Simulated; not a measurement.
# Geometry relaxation, with input and output: CH6BClSn (part 1 of 2)

System: CH6BClSn, SMILES ClB[CH2][SnH3].
Method: RKS PBE0-D4/def2-TZVP.

The geometry: PBE-D4/def2-SVP start. Figures and captions count atoms from 1; the log counts them from 0 in places.

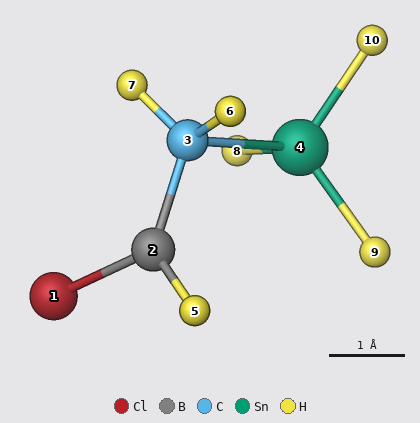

**Figure 1.** The starting structure (ball-and-stick view, seen at a tilt; atoms are numbered from 1 in the order of the input). Sticks mark near contacts. Bond lengths as drawn: B–C 1.53 Å, B–Cl 1.78 Å, B–H 1.22 Å, C–H 1.11 Å, C–Sn 2.22 Å and H–Sn 1.72 to 1.73 Å.

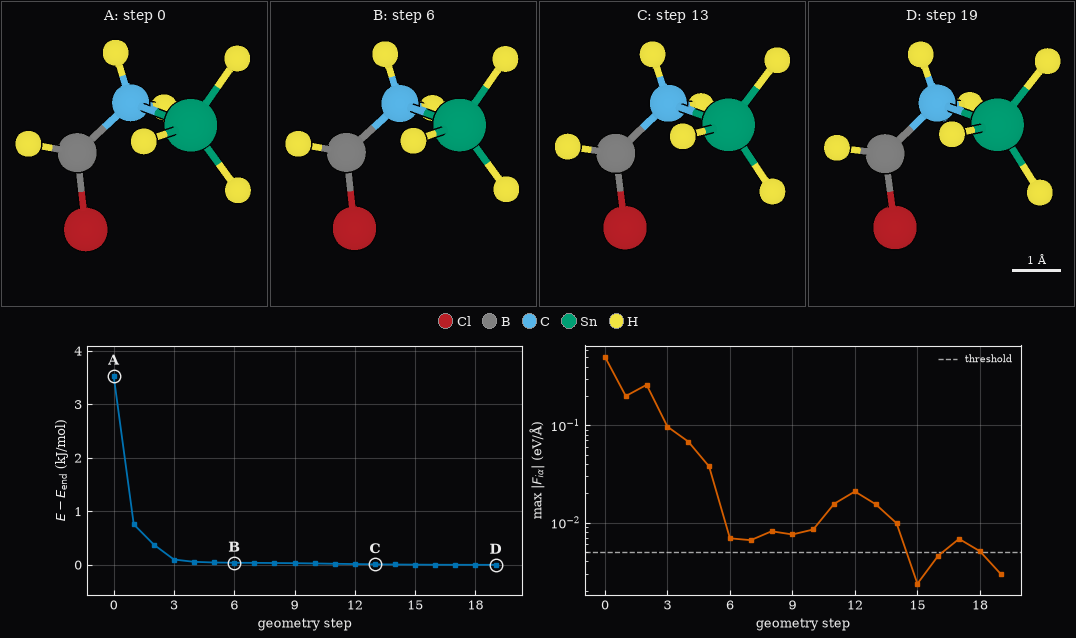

**Figure 2.** Frames of the relaxation (ball-and-stick view, seen at a tilt) above the curves, on which the letters mark them (the first geometry is step 0 here and step 1 in the log).

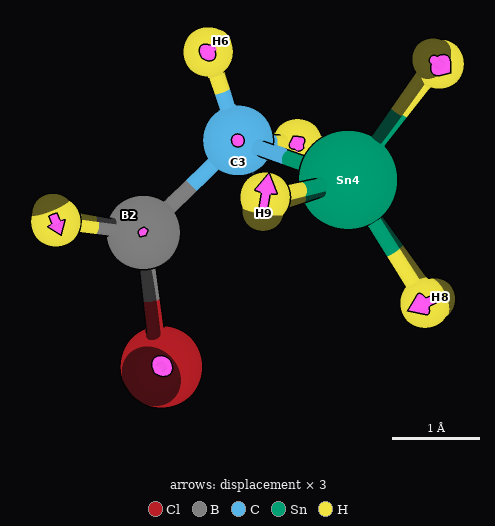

**Figure 3.** Start (faint) and end (solid) with the displacements as pink arrows, magnified 3 times (ball-and-stick view, seen at a tilt). The two geometries are laid on each other by the best rigid fit. H9 moves most after the best rigid fit: 0.15 Å. Largest moves by element: H 0.15 Å, Cl 0.13 Å, C 0.05 Å, B 0.03 Å, Sn 0.01 Å. Among the contacts that change: C3–Sn4 2.220 → 2.184 Å, Sn4–H10 1.728 → 1.706 Å, B2–H5 1.215 → 1.194 Å, Sn4–H8 1.724 → 1.703 Å. After 19 geometry steps the energy has fallen by 3.53 kJ/mol. The largest force component goes from 0.51 to 0.003 eV/Å. (Atoms are counted from 1 in the order of the input.)

The input that produced these results follows, with the program's output.

### Input file
```yaml
crystal:
  periodic: [false, false, false]
  atoms:
    - {symbol: Cl, position_ang: [-2.034139, 1.369722, -1.256920]}
    - {symbol: B, position_ang: [-1.220058, 0.943721, 0.263306]}
    - {symbol: C, position_ang: [0.309483, 0.885183, 0.349064]}
    - {symbol: Sn, position_ang: [0.745553, -1.201700, -0.271260]}
    - {symbol: H, position_ang: [-1.947969, 0.639026, 1.187728]}
    - {symbol: H, position_ang: [0.729091, 0.954251, 1.371251]}
    - {symbol: H, position_ang: [0.880454, 1.498013, -0.374977]}
    - {symbol: H, position_ang: [0.658571, -1.284319, -1.990800]}
    - {symbol: H, position_ang: [-0.380993, -2.294782, 0.443649]}
    - {symbol: H, position_ang: [2.343107, -1.560316, 0.281960]}
basis:
  gaussian: {orbitals: def2-TZVP}
hamiltonian: {xc: pbe0, dispersion: d4}
relax: {f_tol: 0.005, max_steps: 150}
```

Launch command:
```bash
dft run in.yaml --threads 4 --pin off --events-out ev --progress --plain --max-ram 10444MiB
```

### The program's output
```
Functional definition: PBE0
  name "PBE0"
  cite "Adamo & Barone, J. Chem. Phys. 110, 6158 (1999) doi:10.1063/1.478522"
  cite "Perdew, Burke & Ernzerhof, Phys. Rev. Lett. 77, 3865 (1996) doi:10.1103/PhysRevLett.77.3865"
  parent pbe
  parameter a = 0.25
  parameter kappa = 0.804
  parameter beta = 0.06672455060314922
  exchange = (1 - a)*pbe_x(kappa = kappa, mu = beta*pi^2/3) + a*exact_x
  correlation = pbe_c(beta = beta)
1342 factors; their error is unknown
mean field evaluation 1: about -20153.8105 eV, gradient 5.2e1 eV
mean field evaluation 2: about -20147.1947 eV, gradient 6.7e1 eV
mean field evaluation 4: about -20160.3045 eV, gradient 3.2e0 eV
mean field evaluation 8: about -20160.3263 eV, gradient 2.9e-2 eV
mean field evaluation 16: about -20160.4308 eV, gradient 1.2e-4 eV
mean field -20160.43076036 eV, -740.8821652124 hartree, gradient 2.1e-5 eV, S^2 0.000000; 0 other end points of the search recorded, 0 dependent functions left out
the calculation of the forces begins
reference -20160.43080055 eV, -740.8821666893 hartree; 28, 28 occupied and 157, 157 virtual orbitals, 1342 factors
relax step   1: F+E_penalty+E_count = -20160.62753297 eV  Δ(F+E_penalty+E_count) = +0.000e0 eV  max|allowed force component| = 5.057e-1 eV/Å  Δτ_max = 0.0000 Å  (28 SCF iters, accepted)
these checks for a lower state are left out or cut short: starts, cluster_reference, orbital_swaps, neighbouring_geometries, increment
1342 factors; their error is unknown
mean field -20160.45788389 eV, -740.8831619837 hartree, gradient 2.1e-5 eV, S^2 0.000000; 0 other end points of the search recorded, 0 dependent functions left out
[... from here on the field's lines of each further geometry are left out, up to the last ...]
relax step   2: F+E_penalty+E_count = -20160.65631288 eV  Δ(F+E_penalty+E_count) = -2.878e-2 eV  max|allowed force component| = 2.000e-1 eV/Å  Δτ_max = 0.0463 Å  (31 SCF iters, accepted)
relax step   3: F+E_penalty+E_count = -20160.66024869 eV  Δ(F+E_penalty+E_count) = -3.936e-3 eV  max|allowed force component| = 2.610e-1 eV/Å  Δτ_max = 0.0428 Å  (31 SCF iters, accepted)
relax step   4: F+E_penalty+E_count = -20160.66313454 eV  Δ(F+E_penalty+E_count) = -2.886e-3 eV  max|allowed force component| = 9.696e-2 eV/Å  Δτ_max = 0.0266 Å  (30 SCF iters, accepted)
relax step   5: F+E_penalty+E_count = -20160.66358194 eV  Δ(F+E_penalty+E_count) = -4.474e-4 eV  max|allowed force component| = 6.810e-2 eV/Å  Δτ_max = 0.0059 Å  (32 SCF iters, accepted)
relax step   6: F+E_penalty+E_count = -20160.66370759 eV  Δ(F+E_penalty+E_count) = -1.256e-4 eV  max|allowed force component| = 3.783e-2 eV/Å  Δτ_max = 0.0034 Å  (32 SCF iters, accepted)
relax step   7: F+E_penalty+E_count = -20160.66376069 eV  Δ(F+E_penalty+E_count) = -5.310e-5 eV  max|allowed force component| = 6.912e-3 eV/Å  Δτ_max = 0.0033 Å  (24 SCF iters, accepted)
relax step   8: F+E_penalty+E_count = -20160.66377999 eV  Δ(F+E_penalty+E_count) = -1.930e-5 eV  max|allowed force component| = 6.614e-3 eV/Å  Δτ_max = 0.0124 Å  (31 SCF iters, accepted)
relax step   9: F+E_penalty+E_count = -20160.66380863 eV  Δ(F+E_penalty+E_count) = -2.864e-5 eV  max|allowed force component| = 8.166e-3 eV/Å  Δτ_max = 0.0089 Å  (32 SCF iters, accepted)
relax step  10: F+E_penalty+E_count = -20160.66384007 eV  Δ(F+E_penalty+E_count) = -3.144e-5 eV  max|allowed force component| = 7.571e-3 eV/Å  Δτ_max = 0.0057 Å  (32 SCF iters, accepted)
relax step  11: F+E_penalty+E_count = -20160.66389064 eV  Δ(F+E_penalty+E_count) = -5.057e-5 eV  max|allowed force component| = 8.518e-3 eV/Å  Δτ_max = 0.0117 Å  (32 SCF iters, accepted)
relax step  12: F+E_penalty+E_count = -20160.66395916 eV  Δ(F+E_penalty+E_count) = -6.852e-5 eV  max|allowed force component| = 1.562e-2 eV/Å  Δτ_max = 0.0230 Å  (31 SCF iters, accepted)
relax step  13: F+E_penalty+E_count = -20160.66401099 eV  Δ(F+E_penalty+E_count) = -5.183e-5 eV  max|allowed force component| = 2.093e-2 eV/Å  Δτ_max = 0.0501 Å  (30 SCF iters, accepted)
relax step  14: F+E_penalty+E_count = -20160.66406275 eV  Δ(F+E_penalty+E_count) = -5.176e-5 eV  max|allowed force component| = 1.546e-2 eV/Å  Δτ_max = 0.0058 Å  (32 SCF iters, accepted)
relax step  15: F+E_penalty+E_count = -20160.66409723 eV  Δ(F+E_penalty+E_count) = -3.447e-5 eV  max|allowed force component| = 9.875e-3 eV/Å  Δτ_max = 0.0067 Å  (32 SCF iters, accepted)
relax step  16: F+E_penalty+E_count = -20160.66412277 eV  Δ(F+E_penalty+E_count) = -2.555e-5 eV  max|allowed force component| = 2.360e-3 eV/Å  Δτ_max = 0.0045 Å  (32 SCF iters, accepted)
relax step  17: F+E_penalty+E_count = -20160.66414637 eV  Δ(F+E_penalty+E_count) = -2.360e-5 eV  max|allowed force component| = 4.579e-3 eV/Å  Δτ_max = 0.0190 Å  (31 SCF iters, accepted)
relax step  18: F+E_penalty+E_count = -20160.66415357 eV  Δ(F+E_penalty+E_count) = -7.197e-6 eV  max|allowed force component| = 6.821e-3 eV/Å  Δτ_max = 0.0178 Å  (31 SCF iters, accepted)
relax step  19: F+E_penalty+E_count = -20160.66415909 eV  Δ(F+E_penalty+E_count) = -5.526e-6 eV  max|allowed force component| = 5.094e-3 eV/Å  Δτ_max = 0.0021 Å  (22 SCF iters, accepted)
the calculation of the forces begins
reference -20160.46690644 eV, -740.8834935564 hartree; 28, 28 occupied and 157, 157 virtual orbitals, 1342 factors
relax step  20: F+E_penalty+E_count = -20160.66416233 eV  Δ(F+E_penalty+E_count) = -3.234e-6 eV  max|allowed force component| = 2.976e-3 eV/Å  Δτ_max = 0.0007 Å  (20 SCF iters, accepted)
1342 factors; their error is unknown
mean field evaluation 160: about -20160.4669 eV, gradient 3.8e-3 eV
mean field -20160.46686621 eV, -740.8834920779 hartree, gradient 6.4e-5 eV, S^2 0.000000; 1 other end points of the search recorded, 0 dependent functions left out
the calculation of the forces begins
reference -20160.46690644 eV, -740.8834935564 hartree; 28, 28 occupied and 157, 157 virtual orbitals, 1342 factors
Total energy: -20160.66420256 eV, -740.8907440550 hartree
Atom 0 at    -1.958496     1.468929    -1.282235 Å, force     0.000786    -0.000379     0.001744 eV/Å
Atom 1 at    -1.218637     0.952410     0.231435 Å, force     0.000466     0.000699    -0.001119 eV/Å
Atom 2 at     0.291660     0.843828     0.364299 Å, force     0.001479     0.001052     0.002537 eV/Å
Atom 3 at     0.747777    -1.198696    -0.260148 Å, force     0.000292    -0.002688    -0.000608 eV/Å
Atom 4 at    -1.974979     0.634662     1.099486 Å, force     0.000370     0.000101    -0.001348 eV/Å
Atom 5 at     0.665431     0.891364     1.388365 Å, force    -0.000540    -0.000041    -0.002976 eV/Å
Atom 6 at     0.885224     1.464611    -0.308146 Å, force    -0.002672    -0.001349     0.001090 eV/Å
Atom 7 at     0.540353    -1.319602    -1.945937 Å, force     0.000484     0.000628     0.001479 eV/Å
Atom 8 at    -0.269182    -2.304109     0.546407 Å, force     0.001398     0.001611    -0.000279 eV/Å
Atom 9 at     2.373948    -1.484599     0.169475 Å, force    -0.002063     0.000365    -0.000521 eV/Å
Dipole moment:     0.332787    -0.114674     0.167303 e Å
```

### Trajectory as extended XYZ (Å, eV, eV/Å), 20 frames, from step=1 to step=20
```
10
Properties=species:S:1:pos:R:3:forces:R:3 step=1 energy=-20160.62753
Cl   -2.0341    1.3697   -1.2569    0.1595  -0.0779   0.2689
B    -1.2201    0.9437    0.2633    0.0011  -0.0328   0.1588
C     0.3095    0.8852    0.3491    0.1055  -0.0230  -0.0023
Sn    0.7456   -1.2017   -0.2713    0.0221   0.0914   0.0211
H    -1.9480    0.6390    1.1877    0.2893   0.1145  -0.3806
H     0.7291    0.9543    1.3713   -0.2052  -0.0271  -0.5057
H     0.8805    1.4980   -0.3750   -0.2890  -0.3001   0.3591
H     0.6586   -1.2843   -1.9908    0.0155   0.0118   0.2917
H    -0.3810   -2.2948    0.4436    0.1799   0.1781  -0.1142
H     2.3431   -1.5603    0.2820   -0.2788   0.0651  -0.0970
10
Properties=species:S:1:pos:R:3:forces:R:3 step=2 energy=-20160.65631
Cl   -2.0204    1.3633   -1.2496    0.0641  -0.0074   0.1362
B    -1.2127    0.9422    0.2676   -0.0146  -0.0820  -0.0457
C     0.3062    0.8595    0.3426    0.0166   0.1616   0.0545
Sn    0.7421   -1.1841   -0.2667   -0.0479   0.0438   0.0178
H    -1.9328    0.6348    1.1766    0.0775   0.0718  -0.0946
H     0.7270    0.9285    1.3511   -0.0628   0.0236  -0.1298
H     0.8716    1.4629   -0.3750   -0.0916  -0.0395   0.1107
H     0.6591   -1.2688   -1.9515   -0.0118  -0.0086  -0.2000
H    -0.3631   -2.2561    0.4339   -0.1229  -0.1270   0.0801
H     2.3063   -1.5334    0.2741    0.1933  -0.0362   0.0710
10
Properties=species:S:1:pos:R:3:forces:R:3 step=3 energy=-20160.66025
Cl   -2.0205    1.4041   -1.2366    0.0461  -0.0858   0.0750
B    -1.2115    0.9197    0.2587   -0.0308   0.2610  -0.0037
C     0.3053    0.8588    0.3374   -0.0358  -0.0127  -0.0053
Sn    0.7455   -1.1939   -0.2655    0.0310   0.0222   0.0039
H    -1.9284    0.6353    1.1713    0.0111  -0.0734  -0.0417
H     0.7181    0.9401    1.3440   -0.0157  -0.0261  -0.0062
H     0.8574    1.4767   -0.3725   -0.0195  -0.0354  -0.0029
H     0.6593   -1.2814   -1.9605   -0.0004  -0.0113  -0.0431
H    -0.3626   -2.2735    0.4439   -0.0255  -0.0241   0.0152
H     2.3205   -1.5371    0.2828    0.0395  -0.0145   0.0089
10
Properties=species:S:1:pos:R:3:forces:R:3 step=4 energy=-20160.66313
Cl   -2.0217    1.3785   -1.2435    0.0475  -0.0158   0.0970
B    -1.2136    0.9439    0.2679   -0.0401  -0.0137  -0.0926
C     0.3022    0.8603    0.3421    0.0057  -0.0089   0.0015
Sn    0.7464   -1.1942   -0.2688   -0.0048   0.0226   0.0059
H    -1.9314    0.6501    1.1766    0.0052   0.0144  -0.0114
H     0.7174    0.9375    1.3480   -0.0020  -0.0104  -0.0058
H     0.8595    1.4724   -0.3685   -0.0051  -0.0124  -0.0042
H     0.6627   -1.2804   -1.9692    0.0019   0.0002   0.0314
H    -0.3651   -2.2794    0.4383    0.0206   0.0170  -0.0113
H     2.3266   -1.5399    0.2800   -0.0289   0.0071  -0.0106
10
Properties=species:S:1:pos:R:3:forces:R:3 step=5 energy=-20160.66358
Cl   -2.0209    1.3838   -1.2410    0.0326  -0.0171   0.0656
B    -1.2134    0.9404    0.2663   -0.0309   0.0218  -0.0681
C     0.3021    0.8589    0.3408    0.0013   0.0003   0.0053
Sn    0.7462   -1.1927   -0.2678   -0.0024   0.0087   0.0029
H    -1.9310    0.6473    1.1746   -0.0008  -0.0013  -0.0017
H     0.7175    0.9353    1.3464   -0.0005  -0.0047   0.0039
H     0.8590    1.4702   -0.3701   -0.0019  -0.0021  -0.0066
H     0.6625   -1.2801   -1.9657   -0.0001  -0.0022  -0.0033
H    -0.3632   -2.2766    0.4393   -0.0005  -0.0036   0.0015
H     2.3242   -1.5376    0.2801    0.0033   0.0002   0.0004
```

Time and hardware: the PBE0-D4/def2-TZVP relaxation behind this (10 atoms in its input) needed 63 s of wall time on 4 threads of Arm Neoverse V1. The host was shared with other jobs. The program was a development build.
